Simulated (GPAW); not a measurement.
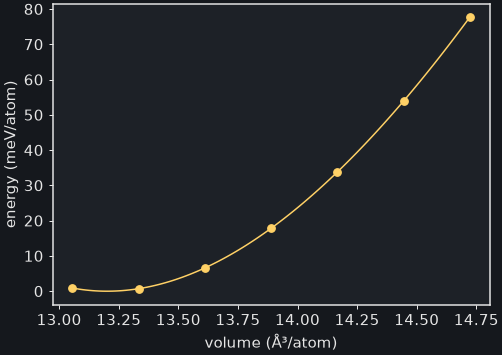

Plotted: energy against volume.

Method: PAW DFT in plane waves, on a grid or in atomic orbitals, no spin polarisation; energies at scaled volumes of the given cell, shape and fractions fixed, counted from the fit's minimum, third-order Birch-Murnaghan fit (GPAW 26.7.0). Level: LDA.

For which of these solids was it computed?
A. TiPd, Pmma (No. 51)
B. Sn, Fd-3m (No. 227)
C. InGaN₂, P3m1 (No. 156)

C, InGaN₂: energy from 0.73 meV/atom to 77.69 meV/atom, V0 13.2 Å³/atom, B0 176 GPa. The others give: Sn, energy from 0.04 meV/atom to 17.39 meV/atom, V0 33.7 Å³/atom, B0 45.1 GPa; TiPd, energy from 0.52 meV/atom to 91.00 meV/atom, V0 14.73 Å³/atom, B0 190 GPa.

For InGaN₂, limits of the calculation: shape and atomic fractions are frozen while scaling, which makes layered, chain and framework solids too stiff.

For TiPd, limits of the calculation: coarse k mesh; shape and atomic fractions are frozen while scaling, which makes layered, chain and framework solids too stiff.

Timing: 3 timed runs behind this (LDA equation of state; inputs of 2 to 4 atoms) took 2.8 to 8.7 min of wall time each, on one thread of Arm Neoverse V1 or Arm Neoverse V2. The hosts were shared, so the times are rough.
